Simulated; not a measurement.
# Where the states of HfO₂ lie

HfO₂, tetragonal, space group P4₂/nmc (No. 137); a = 3.558 Å and c = 5.172 Å. Calculated with the PBEsol functional (a plane-wave cutoff of 420 eV and 8 × 8 × 6 k-points); the density of states was taken on 12 × 12 × 8 k-points. The curves are smoothed (Gaussian, σ = 0.1 eV). Zero is the top of the valence band.

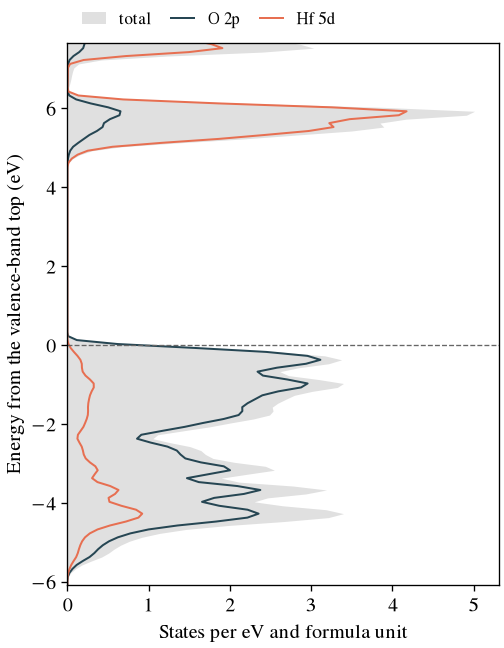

At the top of the valence band, within 1 eV of its edge, the states are nearly all O 2p (91 %). A gap of 4.6 eV follows; the lowest empty states (up to 1.5 eV above the edge) are mostly Hf 5d (84 %) with O 2p (12 %). The highest peak of filled states in the plot, at about −1.0 eV, is mostly O 2p (87 %). The upper valence band spans 5.5 eV and holds 12 electrons per formula unit.

PBEsol as a rule gives too small a gap. The run has no spin–orbit coupling, which matters for Hf. Pure HfO₂ takes this form only at high temperature.

Run time: 12 s on 4 threads of Intel Xeon Platinum 8375C at 2.90GHz (Ice Lake), shared host (SCF, bands and DOS, PBEsol, HfO2, 6 atoms, k-mesh 8×8×6, cutoff 420 eV, dense mesh 12×12×8).
